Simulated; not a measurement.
# TiAl: a line through an energy map, part 2 of 2

Aim: follow the energy of TiAl (Pm-3m, No. 221; 2 atoms in the cell) along one coordinate, c/a of the conventional cell, with the other held at volume per atom = 15.25 Å³.

DFT LDA, scalar-relativistic, plane waves, PAW. The steps go on from the part before.

### 8 Grid point (15.25 Å³, 1.182)

Input file input.yaml:

```yaml
crystal:
  lattice:
    - [2.9550591947, 0.0, 0.0]
    - [0.0, 2.9550591947, 0.0]
    - [0.0, 0.0, 3.4916979445]
  atoms:
    - { symbol: Ti, position: [0.0, 0.0, 0.0] }
    - { symbol: Al, position: [0.5, 0.5, 0.5] }
basis:
  ecutwfc: 520.0
kpoints:
  mp_grid: { grid: [16, 16, 16] }
hamiltonian:
  xc: lda
  pseudopotentials: { kind: paw, paw: { folder: soft_1 } }
scf:
  occupations: { method: gaussian, width: 0.15 }
output:
  forces: true
  stress: true
  eigenvalues: true
```

Launch:

```console
$ dft run input.yaml --threads 1 --pin off --max-ram 2048MiB --backend cpu --events-out ev --progress --plain --runs-dir out
```

Standard output:

```text
[... 34 lines left out ...]
SCF 1 converged in 7 iterations: F = -2963.890990 eV  dr2 = 3.24e-10
SCF converged after 7 iterations
Free energy (F): -2963.890990 eV
Harris-Foulkes:  -2963.890990 eV  (|F-HF|=3.42e-10)
Internal energy: -2963.866569 eV  (E = F + TS)
E sigma→0 (E₀):  -2963.878779 eV
Entropy (-TS):   -0.024421 eV (-12.210 meV/atom)
Fermi energy:    11.639404 eV
--- Per-component energies (eV) ---
  E_band       = -153.737501
  E_kinetic    = 306.516598
  E_local      = -1070.028571  (includes V_loc(G=0)·N_el)
  E_nonlocal   = 77.039675
  E_hartree    = 444.071884
  E_xc         = -153.682090
  E_vxc        = -175.989953  (∫ρ·V_xc dr)
  E_paw        = -1439.840178  (= ΣΔE_a)
  E_vpaw       = -179.419570  (= ΣTr[D̂ρ^β])
  E_aug_tail   = -0.000024  (compensation charges beyond the density's cutoff)
  E_ewald      = -1128.325529
  E_core_change = 0.381667  (= ΣΔE_core)
  E_smearing   = -0.024421  (= −TS)
  E_closure    = -0.000000  (closes the sum)
  Σ components = -2963.890990   (vs F -2963.890990, Δ=0.00e0)
--- Forces (eV/Å), atoms counted from 1 ---
  atom   1  Ti     0.00000000     0.00000000     0.00000000
  atom   2  Al    -0.00000000    -0.00000000     0.00000000
  max |Σ_I F_I| component: 5.24e-31 eV/Å
--- Stress (GPa, compression-positive) ---
       -3.165207       0.000000       0.000000
        0.000000      -3.165207       0.000000
        0.000000       0.000000       6.802378
  P = ⅓ Tr σ = 0.1573 GPa (1.573 kbar)
--- Band table (eV; the first three rows and the last of 405) ---
  k-point 0: bands = ["-44.3712", "-21.0120", "-20.7783", "-20.7783", "2.3597", "9.9667", "10.4691", "13.5595", "13.5595", "13.7434", "14.2849", "18.1237"]
  k-point 1: bands = ["-44.3710", "-21.0151", "-20.7781", "-20.7781", "2.4117", "9.8838", "10.4863", "13.5098", "13.5098", "13.6732", "14.2878", "18.2255"]
  k-point 2: bands = ["-44.3705", "-21.0239", "-20.7775", "-20.7775", "2.5666", "9.6267", "10.5361", "13.3766", "13.3766", "13.5260", "14.2963", "18.5151"]
  k-point 404: bands = ["-44.2930", "-21.0630", "-21.0630", "-21.0025", "8.6457", "8.6780", "8.6780", "12.8870", "14.2978", "14.5127", "15.3120", "15.3120"]
```

Run time: 3.5 s. Hardware: 1 thread of AMD EPYC 9R45 (Zen 5), shared host; peak memory 0.52 GiB.

Energy on the map's scale: −66 meV/atom.

### 9 The run at (15.25 Å³, 1.249)

input.yaml, as its differences from that of step 8:

```diff
@@ -2,5 +2,5 @@
   lattice:
-    - [2.9550591947, 0.0, 0.0]
-    - [0.0, 2.9550591947, 0.0]
-    - [0.0, 0.0, 3.4916979445]
+    - [2.9007637121, 0.0, 0.0]
+    - [0.0, 2.9007637121, 0.0]
+    - [0.0, 0.0, 3.6236340291]
   atoms:
```

Launch:

```console
$ dft run input.yaml --threads 1 --pin off --max-ram 2048MiB --backend cpu --events-out ev --progress --plain --runs-dir out
```

Standard output:

```text
Warning: <dir> the record states the generating functional pbe (its physics header spells it `PBE`), which answers neither for hamiltonian.xc's functional nor for the lda family's — results may be inconsistent (PPs are generated against a specific XC)
Warning: <dir> the record states the generating functional pbe (its physics header spells it `PBE`), which answers neither for hamiltonian.xc's functional nor for the lda family's — results may be inconsistent (PPs are generated against a specific XC)
Warning: RAYON_NUM_THREADS=1 ignored (pool sized by the plan → 1); use --threads N
[... 7 set-up lines as earlier in the session ...]
Crystal: 2 atoms, lattice volume = 30.491 Å³
Basis set: ecut = 520 eV, 845 PW (Γ)
Bands: 12, of which v1, the nominal top of the filled ones, is band 8 counted from 1 (7 counted from 0)
[... 2 set-up lines as earlier in the session ...]
k-points: 405 of 4096
[... 10 set-up lines as earlier in the session ...]
SCF iter   1: F=—  HF=-2964.190961 eV  |F-HF|=—  |Δ(HF+E_count)|=         —  Δρ=4.24e-2  dr2=5.01e-1  ethr=3.10e-3  ⟨swp⟩=4.7  Hψ=24222  notcnv=0
preconditioner: auto → none  [metal: Δε(μ)=0.005 eV  Ē_g=5.736 eV  σ=0.150 eV  W_gap=0.02  n_scr=6 (ndim 8)  ℏωp=17.8 eV  f_vac=0.000  D(μ)=1.77/eV (n_scr^D=18)  sad-step TF]
SCF iter   2: F=—  HF=-2964.035260 eV  |F-HF|=—  |Δ(HF+E_count)|=   1.56e-1  Δρ=2.30e-2  dr2=1.63e-1  ethr=3.10e-3  ⟨swp⟩=2.0  Hψ=9730  notcnv=0  defer=53
SCF iter   3: F=—  HF=-2963.957499 eV  |F-HF|=—  |Δ(HF+E_count)|=   7.78e-2  Δρ=2.34e-3  dr2=1.93e-3  ethr=1.09e-3  ⟨swp⟩=2.3  Hψ=8174  notcnv=0  defer=55
SCF iter   4: F=—  HF=-2963.957069 eV  |F-HF|=—  |Δ(HF+E_count)|=   4.30e-4  Δρ=6.98e-4  dr2=1.99e-4  ethr=1.29e-5  ⟨swp⟩=2.2  Hψ=7444  notcnv=0  defer=54
SCF iter   5: F=—  HF=-2963.957005 eV  |F-HF|=—  |Δ(HF+E_count)|=   6.39e-5  Δρ=8.57e-5  dr2=1.98e-6  ethr=1.33e-6  ⟨swp⟩=2.3  Hψ=6103  notcnv=0  defer=54
SCF iter   6: F=—  HF=-2963.957000 eV  |F-HF|=—  |Δ(HF+E_count)|=   4.66e-6  Δρ=1.76e-5  dr2=5.12e-8  ethr=6.67e-10  ⟨swp⟩=5.5  Hψ=21454  notcnv=0
SCF iter   7: F=-2963.957000 eV  HF=-2963.957000 eV  |F-HF|=3.71e-10  |Δ(HF+E_count)|=   9.09e-9  Δρ=1.42e-6  dr2=5.49e-10  ethr=3.41e-10  ⟨swp⟩=2.0  Hψ=17161  notcnv=0
SCF 1 converged in 7 iterations: F = -2963.957000 eV  dr2 = 5.49e-10
SCF converged after 7 iterations
Free energy (F): -2963.957000 eV
Harris-Foulkes:  -2963.957000 eV  (|F-HF|=3.71e-10)
Internal energy: -2963.934723 eV  (E = F + TS)
E sigma→0 (E₀):  -2963.945862 eV
Entropy (-TS):   -0.022277 eV (-11.138 meV/atom)
Fermi energy:    11.578246 eV
--- Per-component energies (eV) ---
  E_band       = -153.834930
  E_kinetic    = 306.561151
  E_local      = -1078.181428  (includes V_loc(G=0)·N_el)
  E_nonlocal   = 76.992066
  E_hartree    = 448.127639
  E_xc         = -153.718136
  E_vxc        = -176.036101  (∫ρ·V_xc dr)
  E_paw        = -1439.836280  (= ΣΔE_a)
  E_vpaw       = -179.426242  (= ΣTr[D̂ρ^β])
  E_aug_tail   = -0.000026  (compensation charges beyond the density's cutoff)
  E_ewald      = -1124.261378
  E_core_change = 0.381667  (= ΣΔE_core)
  E_smearing   = -0.022277  (= −TS)
  E_closure    = -0.000000  (closes the sum)
  Σ components = -2963.957000   (vs F -2963.957000, Δ=0.00e0)
--- Forces (eV/Å), atoms counted from 1 ---
  atom   1  Ti    -0.00000000     0.00000000     0.00000000
  atom   2  Al     0.00000000     0.00000000     0.00000000
  max |Σ_I F_I| component: 1.97e-31 eV/Å
--- Stress (GPa, compression-positive) ---
       -2.650015       0.000000       0.000000
        0.000000      -2.650015       0.000000
        0.000000       0.000000       5.849942
  P = ⅓ Tr σ = 0.1833 GPa (1.833 kbar)
--- Band table (eV; the first three rows and the last of 405) ---
  k-point 0: bands = ["-44.3845", "-21.0583", "-20.7444", "-20.7444", "2.3306", "9.8396", "10.5134", "12.9679", "13.5755", "13.5755", "14.4781", "18.6972"]
  k-point 1: bands = ["-44.3843", "-21.0606", "-20.7442", "-20.7442", "2.3786", "9.7389", "10.5272", "12.9408", "13.5385", "13.5385", "14.4801", "18.7858"]
  k-point 2: bands = ["-44.3840", "-21.0669", "-20.7439", "-20.7439", "2.5213", "9.4407", "10.5668", "12.8932", "13.4378", "13.4378", "14.4857", "19.0410"]
  k-point 404: bands = ["-44.2910", "-21.0812", "-21.0812", "-21.0117", "8.6813", "8.7568", "8.7568", "13.0248", "14.1075", "14.4155", "15.4704", "15.4704"]
```

Wall time 3.6 s (1 thread of AMD EPYC 9R45 (Zen 5), shared host); peak memory 0.52 GiB.

Energy on the map's scale: −99 meV/atom.

### 10 The run at (15.25 Å³, 1.321)

input.yaml, as its differences from that of step 9:

```diff
@@ -2,5 +2,5 @@
   lattice:
-    - [2.9007637121, 0.0, 0.0]
-    - [0.0, 2.9007637121, 0.0]
-    - [0.0, 0.0, 3.6236340291]
+    - [2.8474424358, 0.0, 0.0]
+    - [0.0, 2.8474424358, 0.0]
+    - [0.0, 0.0, 3.7606172249]
   atoms:
```

Launch:

```console
$ dft run input.yaml --threads 1 --pin off --max-ram 2048MiB --backend cpu --events-out ev --progress --plain --runs-dir out
```

Standard output:

```text
[... 34 lines left out ...]
SCF 1 converged in 7 iterations: F = -2964.008464 eV  dr2 = 7.92e-9
SCF converged after 7 iterations
Free energy (F): -2964.008464 eV
Harris-Foulkes:  -2964.008464 eV  (|F-HF|=4.48e-9)
Internal energy: -2963.988328 eV  (E = F + TS)
E sigma→0 (E₀):  -2963.998396 eV
Entropy (-TS):   -0.020136 eV (-10.068 meV/atom)
Fermi energy:    11.533209 eV
--- Per-component energies (eV) ---
  E_band       = -153.884507
  E_kinetic    = 306.601992
  E_local      = -1088.867514  (includes V_loc(G=0)·N_el)
  E_nonlocal   = 76.943061
  E_hartree    = 453.473999
  E_xc         = -153.750058
  E_vxc        = -176.077944  (∫ρ·V_xc dr)
  E_paw        = -1439.831641  (= ΣΔE_a)
  E_vpaw       = -179.431833  (= ΣTr[D̂ρ^β])
  E_aug_tail   = -0.000026  (compensation charges beyond the density's cutoff)
  E_ewald      = -1118.939808
  E_core_change = 0.381667  (= ΣΔE_core)
  E_smearing   = -0.020136  (= −TS)
  E_closure    = -0.000000  (closes the sum)
  Σ components = -2964.008464   (vs F -2964.008464, Δ=0.00e0)
--- Forces (eV/Å), atoms counted from 1 ---
  atom   1  Ti    -0.00000000     0.00000000     0.00000000
  atom   2  Al     0.00000000    -0.00000000     0.00000000
  max |Σ_I F_I| component: 7.40e-32 eV/Å
--- Stress (GPa, compression-positive) ---
       -1.670853       0.000000       0.000000
        0.000000      -1.670853       0.000000
        0.000000       0.000000       4.072177
  P = ⅓ Tr σ = 0.2435 GPa (2.435 kbar)
--- Band table (eV; the first three rows and the last of 405) ---
  k-point 0: bands = ["-44.3965", "-21.0958", "-20.7051", "-20.7051", "2.2933", "9.7081", "10.5435", "12.2538", "13.6260", "13.6260", "14.6711", "19.1132"]
  k-point 1: bands = ["-44.3964", "-21.0973", "-20.7051", "-20.7051", "2.3374", "9.5882", "10.5542", "12.2650", "13.5988", "13.5988", "14.6724", "19.2630"]
  k-point 2: bands = ["-44.3962", "-21.1019", "-20.7049", "-20.7049", "2.4683", "9.2503", "10.5848", "12.3034", "13.5239", "13.5239", "14.6760", "19.5909"]
  k-point 404: bands = ["-44.2835", "-21.1010", "-21.1010", "-21.0160", "8.7151", "8.8626", "8.8626", "13.1970", "13.9386", "14.3437", "15.6456", "15.6456"]
```

It took 3.3 s on 1 thread of AMD EPYC 9R45 (Zen 5), shared host; peak memory 0.51 GiB.

Energy on the map's scale: −125 meV/atom.

### 11 The run at (15.25 Å³, 1.476)

input.yaml, as its differences from that of step 10:

```diff
@@ -2,5 +2,5 @@
   lattice:
-    - [2.8474424358, 0.0, 0.0]
-    - [0.0, 2.8474424358, 0.0]
-    - [0.0, 0.0, 3.7606172249]
+    - [2.743791369, 0.0, 0.0]
+    - [0.0, 2.743791369, 0.0]
+    - [0.0, 0.0, 4.0501104398]
   atoms:
```

Launch:

```console
$ dft run input.yaml --threads 1 --pin off --max-ram 2048MiB --backend cpu --events-out ev --progress --plain --runs-dir out
```

Standard output:

```text
Warning: <dir> the record states the generating functional pbe (its physics header spells it `PBE`), which answers neither for hamiltonian.xc's functional nor for the lda family's — results may be inconsistent (PPs are generated against a specific XC)
Warning: <dir> the record states the generating functional pbe (its physics header spells it `PBE`), which answers neither for hamiltonian.xc's functional nor for the lda family's — results may be inconsistent (PPs are generated against a specific XC)
Warning: RAYON_NUM_THREADS=1 ignored (pool sized by the plan → 1); use --threads N
[... 7 set-up lines as earlier in the session ...]
Crystal: 2 atoms, lattice volume = 30.491 Å³
Basis set: ecut = 520 eV, 815 PW (Γ)
Bands: 12, of which v1, the nominal top of the filled ones, is band 8 counted from 1 (7 counted from 0)
[... 2 set-up lines as earlier in the session ...]
k-points: 405 of 4096
[... 10 set-up lines as earlier in the session ...]
SCF iter   1: F=—  HF=-2964.317074 eV  |F-HF|=—  |Δ(HF+E_count)|=         —  Δρ=4.33e-2  dr2=5.76e-1  ethr=3.10e-3  ⟨swp⟩=4.7  Hψ=24284  notcnv=0
preconditioner: auto → none  [metal: Δε(μ)=0.010 eV  Ē_g=5.703 eV  σ=0.150 eV  W_gap=0.04  n_scr=6 (ndim 8)  ℏωp=17.8 eV  f_vac=0.000  D(μ)=1.63/eV (n_scr^D=16)  sad-step TF]
SCF iter   2: F=—  HF=-2964.138321 eV  |F-HF|=—  |Δ(HF+E_count)|=   1.79e-1  Δρ=2.25e-2  dr2=2.18e-1  ethr=3.10e-3  ⟨swp⟩=2.0  Hψ=9764  notcnv=0  defer=46
SCF iter   3: F=—  HF=-2964.043948 eV  |F-HF|=—  |Δ(HF+E_count)|=   9.44e-2  Δρ=4.13e-3  dr2=9.05e-3  ethr=1.45e-3  ⟨swp⟩=2.0  Hψ=7993  notcnv=0  defer=46
SCF iter   4: F=—  HF=-2964.041246 eV  |F-HF|=—  |Δ(HF+E_count)|=   2.70e-3  Δρ=9.13e-4  dr2=2.71e-4  ethr=6.04e-5  ⟨swp⟩=2.1  Hψ=8771  notcnv=0  defer=31
SCF iter   5: F=—  HF=-2964.041159 eV  |F-HF|=—  |Δ(HF+E_count)|=   8.68e-5  Δρ=1.44e-4  dr2=4.91e-6  ethr=1.81e-6  ⟨swp⟩=2.4  Hψ=6231  notcnv=0  defer=31
SCF iter   6: F=—  HF=-2964.041156 eV  |F-HF|=—  |Δ(HF+E_count)|=   3.41e-6  Δρ=2.34e-5  dr2=1.01e-7  ethr=6.67e-10  ⟨swp⟩=3.2  Hψ=19027  notcnv=0
SCF iter   7: F=-2964.041156 eV  HF=-2964.041156 eV  |F-HF|=7.46e-11  |Δ(HF+E_count)|=   1.43e-8  Δρ=1.63e-6  dr2=2.95e-10  ethr=6.67e-10  ⟨swp⟩=4.8  Hψ=20098  notcnv=0
SCF 1 converged in 7 iterations: F = -2964.041156 eV  dr2 = 2.95e-10
SCF converged after 7 iterations
Free energy (F): -2964.041156 eV
Harris-Foulkes:  -2964.041156 eV  (|F-HF|=7.46e-11)
Internal energy: -2964.020712 eV  (E = F + TS)
E sigma→0 (E₀):  -2964.030934 eV
Entropy (-TS):   -0.020444 eV (-10.222 meV/atom)
Fermi energy:    11.477296 eV
--- Per-component energies (eV) ---
  E_band       = -153.773944
  E_kinetic    = 306.730243
  E_local      = -1118.832688  (includes V_loc(G=0)·N_el)
  E_nonlocal   = 76.913208
  E_hartree    = 468.524262
  E_xc         = -153.789118
  E_vxc        = -176.132622  (∫ρ·V_xc dr)
  E_paw        = -1439.860446  (= ΣΔE_a)
  E_vpaw       = -179.500492  (= ΣTr[D̂ρ^β])
  E_aug_tail   = -0.000026  (compensation charges beyond the density's cutoff)
  E_ewald      = -1104.087814
  E_core_change = 0.381667  (= ΣΔE_core)
  E_smearing   = -0.020444  (= −TS)
  E_closure    = -0.000000  (closes the sum)
  Σ components = -2964.041156   (vs F -2964.041156, Δ=0.00e0)
--- Forces (eV/Å), atoms counted from 1 ---
  atom   1  Ti    -0.00000000     0.00000000     0.00000000
  atom   2  Al    -0.00000000     0.00000000     0.00000000
  max |Σ_I F_I| component: 3.39e-32 eV/Å
--- Stress (GPa, compression-positive) ---
        1.037663       0.000000       0.000000
        0.000000       1.037663       0.000000
        0.000000       0.000000      -0.783735
  P = ⅓ Tr σ = 0.4305 GPa (4.305 kbar)
--- Band table (eV; the first three rows and the last of 405) ---
  k-point 0: bands = ["-44.4091", "-21.1214", "-20.6104", "-20.6104", "2.1977", "9.4351", "10.5421", "10.9995", "13.8298", "13.8298", "15.0547", "17.8296"]
  k-point 1: bands = ["-44.4091", "-21.1222", "-20.6104", "-20.6104", "2.2344", "9.2661", "10.5479", "11.0870", "13.8159", "13.8159", "15.0552", "17.9437"]
  k-point 2: bands = ["-44.4090", "-21.1245", "-20.6103", "-20.6103", "2.3430", "8.8511", "10.5645", "11.2722", "13.7768", "13.7768", "15.0565", "18.2668"]
  k-point 404: bands = ["-44.2420", "-21.1507", "-21.1507", "-20.9793", "8.7558", "9.1547", "9.1547", "13.6427", "13.7142", "14.2709", "16.0492", "16.0492"]
```

Wall time 3.5 s (1 thread of AMD EPYC 9R45 (Zen 5), shared host); peak memory 0.51 GiB.

That is −141 meV/atom from the zero.

### 12 Results

What follows sums up all 2 parts.

| c/a of the conventional cell | step | energy (meV/atom) | slope (meV/atom per unit) | pressure (GPa) |
| --- | --- | --- | --- | --- |
| 0.846 | 3 | −13 | −41 | 0.97 |
| 0.895 | 4 | −10 | 106 | 0.47 |
| 0.946 | 5 | −4.1 | 122 | 0.17 |
| 1.000 | – | 0 | 0 | 0.07 |
| 1.057 | 6 | −8 | −289 | 0.10 |
| 1.118 | 7 | −33 | −490 | 0.14 |
| 1.182 | 8 | −66 | −535 | 0.16 |
| 1.249 | 9 | −99 | −432 | 0.18 |
| 1.321 | 10 | −125 | −276 | 0.24 |
| 1.396 | – | −139 | −112 | 0.39 |
| 1.476 | 11 | −141 | 78 | 0.43 |

Energies count from the relaxed crystal. Rows without a step come from runs not printed here or follow by symmetry. Slopes come from the forces (and the stress, where the cell changes), not from differences of energies.

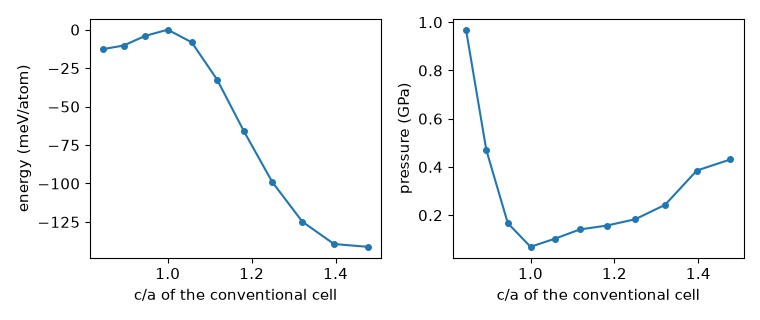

Energy and pressure along the line.

What this shows: The lowest point computed is at the end of the line, 1.476, but the slope there points inward, so the minimum lies between it and the next point. The highest point computed, at 1.000, lies 141 meV/atom above the lowest. This is one cut through a surface in two coordinates; it holds the lowest point sampled, which need not be a minimum.
